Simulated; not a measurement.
# ScF3: biaxial against axial strain, part 2 of 3

Aim: for ScF3, map the energy over biaxial and axial strain.

DFT r2SCAN, scalar-relativistic, plane waves, PAW.

### Step 12. At p = -0.050, q = -0.025

Contents of input.yaml:

```yaml
crystal:
  lattice:
    - [2.691746554, 1.5540805976, 2.2807803257]
    - [-2.691746554, 1.5540805976, 2.2807803257]
    - [0.0, -3.1081611951, 2.2807803257]
  atoms:
    - { symbol: Sc, position: [0.0, 0.0, 0.0] }
    - { symbol: F, position: [0.5, 0.275, 0.725] }
    - { symbol: F, position: [0.725, 0.5, 0.275] }
    - { symbol: F, position: [0.275, 0.725, 0.5] }
basis:
  ecutwfc: 500
kpoints:
  mp_grid: { grid: [6, 6, 6] }
hamiltonian:
  xc: r2scan
scf:
  occupations: { method: gaussian, width: 0.05 }
output:
  forces: true
  stress: true
  eigenvalues: true
```

Command:

```bash
> dft run input.yaml --threads 1 --pin off --max-ram 2560MiB --backend cpu --events-out ev --progress --plain --runs-dir out
```

Standard output, cut to the lines that bear on the results:

```text
[...]
SCF converged after 7 iterations
Free energy (F): -4571.962822 eV
[...]
E sigma→0 (E₀):  -4571.962822 eV
Fermi energy:    4.578582 eV
[...]
--- Forces (eV/Å), atoms counted from 1 ---
  atom   1  Sc     0.00000000     0.00000000    -0.00000000
  atom   2  F      2.68343194    -4.64784047     0.00000000
  atom   3  F      2.68343194     4.64784047    -0.00000000
  atom   4  F     -5.36686389    -0.00000000     0.00000000
[...]
--- Stress (GPa, compression-positive) ---
      -20.360623       0.000000       0.000000
        0.000000     -20.360623       0.000000
        0.000000       0.000000      -6.336446
  P = ⅓ Tr σ = -15.6859 GPa (-156.859 kbar)
--- Band table (eV; the first three rows and the last of 32) ---
  k-point 0: bands = ["-49.1506", "-26.6480", "-26.5704", "-26.5704", "-19.3593", "-17.8375", "-17.8375", "-0.5963", "0.0279", "0.0279", "0.8196", "0.8196", "1.5209", "2.7648", "2.7648", "2.9027", "6.1712", "6.2783", "6.2783", "7.0254"]
[...]
```

It took 9.9 s on 1 thread of Arm Neoverse V1, shared host; peak memory 0.45 GiB.

### Step 13. Point p = -0.050, q = 0.025

input.yaml, as its differences from that of step 12:

```diff
@@ -2,5 +2,5 @@
   lattice:
-    - [2.691746554, 1.5540805976, 2.2807803257]
-    - [-2.691746554, 1.5540805976, 2.2807803257]
-    - [0.0, -3.1081611951, 2.2807803257]
+    - [2.691746554, 1.5540805976, 2.3977434193]
+    - [-2.691746554, 1.5540805976, 2.3977434193]
+    - [0.0, -3.1081611951, 2.3977434193]
   atoms:
```

Command:

```bash
> dft run input.yaml --threads 1 --pin off --max-ram 2560MiB --backend cpu --events-out ev --progress --plain --runs-dir out
```

Standard output, cut to the lines that bear on the results:

```text
[...]
SCF converged after 8 iterations
Free energy (F): -4571.807293 eV
[...]
E sigma→0 (E₀):  -4571.807293 eV
Fermi energy:    3.962646 eV
[...]
--- Forces (eV/Å), atoms counted from 1 ---
  atom   1  Sc     0.00000000     0.00000000    -0.00000000
  atom   2  F      2.75940309    -4.77942636     0.00000000
  atom   3  F      2.75940309     4.77942636    -0.00000000
[...]
--- Stress (GPa, compression-positive) ---
      -20.330851       0.000000       0.000000
        0.000000     -20.330851       0.000000
        0.000000       0.000000     -10.475230
  P = ⅓ Tr σ = -17.0456 GPa (-170.456 kbar)
--- Band table (eV; the first three rows and the last of 32) ---
  k-point 0: bands = ["-49.7828", "-27.2676", "-27.2016", "-27.2016", "-19.7381", "-18.3331", "-18.3331", "-1.0389", "-0.4152", "-0.4152", "0.4651", "0.4651", "1.0078", "2.2661", "2.2939", "2.2939", "5.5558", "5.6936", "5.6936", "6.3638"]
[...]
```

It took 11 s on 1 thread of Arm Neoverse V1, shared host; peak memory 0.45 GiB.

### Step 14. p = -0.025, q = -0.050

input.yaml, as its differences from that of step 13:

```diff
@@ -2,5 +2,5 @@
   lattice:
-    - [2.691746554, 1.5540805976, 2.3977434193]
-    - [-2.691746554, 1.5540805976, 2.3977434193]
-    - [0.0, -3.1081611951, 2.3977434193]
+    - [2.7625819896, 1.5949774554, 2.2222987789]
+    - [-2.7625819896, 1.5949774554, 2.2222987789]
+    - [0.0, -3.1899549108, 2.2222987789]
   atoms:
```

Command:

```bash
> dft run input.yaml --threads 1 --pin off --max-ram 2560MiB --backend cpu --events-out ev --progress --plain --runs-dir out
```

Standard output, cut to the lines that bear on the results:

```text
[...]
SCF converged after 8 iterations
Free energy (F): -4571.604869 eV
[...]
E sigma→0 (E₀):  -4571.604869 eV
Fermi energy:    4.319835 eV
[...]
--- Forces (eV/Å), atoms counted from 1 ---
  atom   1  Sc     0.00000000     0.00000000     0.00000000
  atom   2  F      2.32778598    -4.03184358     0.00000000
  atom   3  F      2.32778598     4.03184358     0.00000000
  atom   4  F     -4.65557196     0.00000000    -0.00000000
[...]
--- Stress (GPa, compression-positive) ---
      -23.244236      -0.000000      -0.000000
       -0.000000     -23.244236       0.000000
       -0.000000       0.000000      -5.177053
  P = ⅓ Tr σ = -17.2218 GPa (-172.218 kbar)
--- Band table (eV; the first three rows and the last of 32) ---
  k-point 0: bands = ["-49.6145", "-27.1130", "-27.0224", "-27.0224", "-19.3923", "-17.9768", "-17.9768", "-0.5680", "0.0120", "0.0120", "0.6339", "0.6339", "1.4037", "2.5293", "2.5293", "2.8368", "5.7408", "5.7961", "5.7961", "6.5068"]
[...]
```

Wall time 11 s (1 thread of Arm Neoverse V1, shared host); peak memory 0.44 GiB.

### Step 15. p = -0.025, q = 0.000

input.yaml, as its differences from that of step 14:

```diff
@@ -2,5 +2,5 @@
   lattice:
-    - [2.7625819896, 1.5949774554, 2.2222987789]
-    - [-2.7625819896, 1.5949774554, 2.2222987789]
-    - [0.0, -3.1899549108, 2.2222987789]
+    - [2.7625819896, 1.5949774554, 2.3392618725]
+    - [-2.7625819896, 1.5949774554, 2.3392618725]
+    - [0.0, -3.1899549108, 2.3392618725]
   atoms:
```

Command:

```bash
> dft run input.yaml --threads 1 --pin off --max-ram 2560MiB --backend cpu --events-out ev --progress --plain --runs-dir out
```

Standard output, cut to the lines that bear on the results:

```text
Warning: RAYON_NUM_THREADS=1 ignored (pool sized by the plan → 1); use --threads N
[...]
Pseudopotentials: kind: paw
Pseudopotential: Sc, paw, valence charge 11, recommended cutoff 500 eV (meta_gga), Sc.paw
Pseudopotential: F, paw, valence charge 7, recommended cutoff 500 eV (meta_gga), F.paw
Functional definition: r2SCAN
[...]
Crystal: 4 atoms, lattice volume = 61.844 Å³
[...]
--- Stress (GPa, compression-positive) ---
      -23.181628       0.000000      -0.000000
       -0.000000     -23.181628      -0.000000
       -0.000000       0.000000      -9.008680
  P = ⅓ Tr σ = -18.4573 GPa (-184.573 kbar)
--- Band table (eV; the first three rows and the last of 32) ---
  k-point 0: bands = ["-50.2410", "-27.7301", "-27.6481", "-27.6481", "-19.7712", "-18.4853", "-18.4853", "-1.0134", "-0.4366", "-0.4366", "0.2785", "0.2785", "0.9047", "2.0316", "2.0316", "2.1639", "5.1196", "5.2151", "5.2151", "5.8563"]
[...]
```

Wall time 11 s (1 thread of Arm Neoverse V1, shared host); peak memory 0.45 GiB.

### Step 16. Point p = -0.025, q = 0.050

input.yaml, as its differences from that of step 15:

```diff
@@ -2,5 +2,5 @@
   lattice:
-    - [2.7625819896, 1.5949774554, 2.3392618725]
-    - [-2.7625819896, 1.5949774554, 2.3392618725]
-    - [0.0, -3.1899549108, 2.3392618725]
+    - [2.7625819896, 1.5949774554, 2.4562249661]
+    - [-2.7625819896, 1.5949774554, 2.4562249661]
+    - [0.0, -3.1899549108, 2.4562249661]
   atoms:
@@ -22 +22,5 @@
   eigenvalues: true
+  write_density: true
+  write_potential: true
+  elf: true
+  volumetric_format: npy
```

Command:

```bash
> dft run input.yaml --threads 1 --pin off --max-ram 2560MiB --backend cpu --events-out ev --progress --plain --runs-dir out
```

Standard output, cut to the lines that bear on the results:

```text
[...]
SCF converged after 8 iterations
Free energy (F): -4571.262320 eV
[...]
E sigma→0 (E₀):  -4571.262320 eV
Fermi energy:    3.123260 eV
[...]
--- Forces (eV/Å), atoms counted from 1 ---
  atom   1  Sc    -0.00000000     0.00000000     0.00000000
  atom   2  F      2.48420265    -4.30276520    -0.00000000
  atom   3  F      2.48420265     4.30276520     0.00000000
[...]
--- Stress (GPa, compression-positive) ---
      -22.643537       0.000000       0.000000
        0.000000     -22.643537      -0.000000
        0.000000      -0.000000     -12.032308
  P = ⅓ Tr σ = -19.1065 GPa (-191.065 kbar)
--- Band table (eV; the first three rows and the last of 32) ---
  k-point 0: bands = ["-50.8178", "-28.2954", "-28.2257", "-28.2257", "-20.1205", "-18.9319", "-18.9319", "-1.4133", "-0.8409", "-0.8409", "-0.0398", "-0.0398", "0.4427", "1.5896", "1.6019", "1.6019", "4.5551", "4.6783", "4.6783", "5.2535"]
[...]
```

Wall time 13 s (1 thread of Arm Neoverse V1, shared host); peak memory 0.45 GiB.

Axes a, b and c in the maps are those of this run's conventional cell (a, b, c = 5.525, 5.525, 7.369 Å).

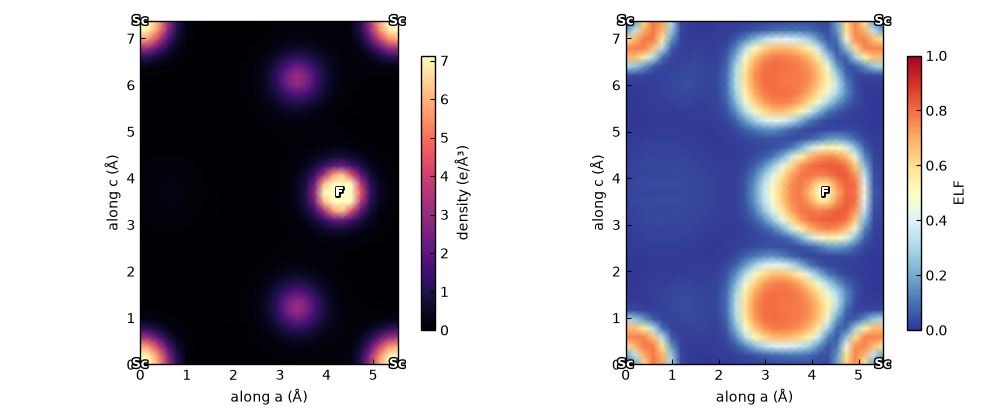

Density (left) and ELF (right) in a lattice plane of the grid's cell (edges 5.53 and 7.37 Å, at 0.000 of the third edge), which holds Sc and F. Only atoms in the plane are labelled; the density scale stops at 7.13 e/Å³. Both are smooth fields of the valence electrons: close to the nuclei they are not physical.

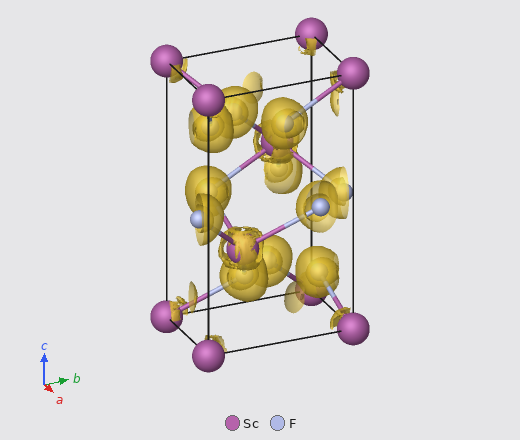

Surface of ELF = 0.78, drawn in one cell.

Outside the cores ELF peaks at 0.84 in the shell around F, 0.6 Å from F.

### Step 17. Point p = 0.000, q = -0.025

input.yaml, as its differences from that of step 16:

```diff
@@ -2,5 +2,5 @@
   lattice:
-    - [2.7625819896, 1.5949774554, 2.4562249661]
-    - [-2.7625819896, 1.5949774554, 2.4562249661]
-    - [0.0, -3.1899549108, 2.4562249661]
+    - [2.8334174253, 1.6358743132, 2.2807803257]
+    - [-2.8334174253, 1.6358743132, 2.2807803257]
+    - [0.0, -3.2717486264, 2.2807803257]
   atoms:
@@ -22,5 +22 @@
   eigenvalues: true
-  write_density: true
-  write_potential: true
-  elf: true
-  volumetric_format: npy
```

Command:

```bash
> dft run input.yaml --threads 1 --pin off --max-ram 2560MiB --backend cpu --events-out ev --progress --plain --runs-dir out
```

Standard output, cut to the lines that bear on the results:

```text
[...]
SCF converged after 8 iterations
Free energy (F): -4571.070393 eV
[...]
E sigma→0 (E₀):  -4571.070393 eV
Fermi energy:    3.452723 eV
[...]
--- Forces (eV/Å), atoms counted from 1 ---
  atom   1  Sc    -0.00000000    -0.00000000    -0.00000000
  atom   2  F      2.13362820    -3.69555245    -0.00000000
  atom   3  F      2.13362820     3.69555245     0.00000000
[...]
--- Stress (GPa, compression-positive) ---
      -25.095210       0.000000      -0.000000
        0.000000     -25.095210      -0.000000
       -0.000000      -0.000000      -7.860900
  P = ⅓ Tr σ = -19.3504 GPa (-193.504 kbar)
--- Band table (eV; the first three rows and the last of 32) ---
  k-point 0: bands = ["-50.6606", "-28.1519", "-28.0590", "-28.0590", "-19.8024", "-18.6075", "-18.6075", "-0.9852", "-0.4471", "-0.4471", "0.1115", "0.1115", "0.8012", "1.8261", "1.8261", "2.1078", "4.7271", "4.7794", "4.7794", "5.3894"]
[...]
```

Run time: 10 s. Hardware: 1 thread of Arm Neoverse V1, shared host; peak memory 0.45 GiB.

### Step 18. p = 0.000, q = 0.025

input.yaml, as its differences from that of step 17:

```diff
@@ -2,5 +2,5 @@
   lattice:
-    - [2.8334174253, 1.6358743132, 2.2807803257]
-    - [-2.8334174253, 1.6358743132, 2.2807803257]
-    - [0.0, -3.2717486264, 2.2807803257]
+    - [2.8334174253, 1.6358743132, 2.3977434193]
+    - [-2.8334174253, 1.6358743132, 2.3977434193]
+    - [0.0, -3.2717486264, 2.3977434193]
   atoms:
```

Command:

```bash
> dft run input.yaml --threads 1 --pin off --max-ram 2560MiB --backend cpu --events-out ev --progress --plain --runs-dir out
```

Standard output, cut to the lines that bear on the results:

```text
[...]
SCF converged after 9 iterations
Free energy (F): -4570.881793 eV
[...]
E sigma→0 (E₀):  -4570.881793 eV
Fermi energy:    2.874672 eV
[...]
--- Forces (eV/Å), atoms counted from 1 ---
  atom   1  Sc     0.00000000     0.00000000    -0.00000000
  atom   2  F      2.21064906    -3.82895649    -0.00000000
  atom   3  F      2.21064906     3.82895649     0.00000000
[...]
--- Stress (GPa, compression-positive) ---
      -24.566357       0.000000       0.000000
        0.000000     -24.566357       0.000000
        0.000000       0.000000     -10.614111
  P = ⅓ Tr σ = -19.9156 GPa (-199.156 kbar)
--- Band table (eV; the first three rows and the last of 32) ---
  k-point 0: bands = ["-51.2313", "-28.7141", "-28.6305", "-28.6305", "-20.1530", "-19.0662", "-19.0662", "-1.3886", "-0.8582", "-0.8582", "-0.2069", "-0.2069", "0.3503", "1.3726", "1.3726", "1.5014", "4.1592", "4.2464", "4.2464", "4.7968"]
[...]
```

Wall time 12 s (1 thread of Arm Neoverse V1, shared host); peak memory 0.46 GiB.

### Step 19. Point p = 0.025, q = -0.050

input.yaml, as its differences from that of step 18:

```diff
@@ -2,5 +2,5 @@
   lattice:
-    - [2.8334174253, 1.6358743132, 2.3977434193]
-    - [-2.8334174253, 1.6358743132, 2.3977434193]
-    - [0.0, -3.2717486264, 2.3977434193]
+    - [2.9042528609, 1.676771171, 2.2222987789]
+    - [-2.9042528609, 1.676771171, 2.2222987789]
+    - [0.0, -3.3535423421, 2.2222987789]
   atoms:
```

Command:

```bash
> dft run input.yaml --threads 1 --pin off --max-ram 2560MiB --backend cpu --events-out ev --progress --plain --runs-dir out
```

Standard output, cut to the lines that bear on the results:

```text
[...]
SCF converged after 9 iterations
Free energy (F): -4570.638793 eV
[...]
E sigma→0 (E₀):  -4570.638793 eV
Fermi energy:    3.249522 eV
[...]
--- Forces (eV/Å), atoms counted from 1 ---
  atom   1  Sc     0.00000000     0.00000000     0.00000000
  atom   2  F      1.85792247    -3.21801611    -0.00000000
  atom   3  F      1.85792247     3.21801611     0.00000000
[...]
--- Stress (GPa, compression-positive) ---
      -26.226330       0.000000       0.000000
        0.000000     -26.226330      -0.000000
        0.000000      -0.000000      -7.051305
  P = ⅓ Tr σ = -19.8347 GPa (-198.347 kbar)
--- Band table (eV; the first three rows and the last of 32) ---
  k-point 0: bands = ["-51.0425", "-28.5333", "-28.4347", "-28.4347", "-19.8330", "-18.7046", "-18.7046", "-0.9569", "-0.4529", "-0.4529", "-0.0374", "-0.0374", "0.7027", "1.6712", "1.6712", "2.0842", "4.3768", "4.3859", "4.3859", "4.9619"]
[...]
```

It took 12 s on 1 thread of Arm Neoverse V1, shared host; peak memory 0.45 GiB.

(Part 2 of 3 ends here.)
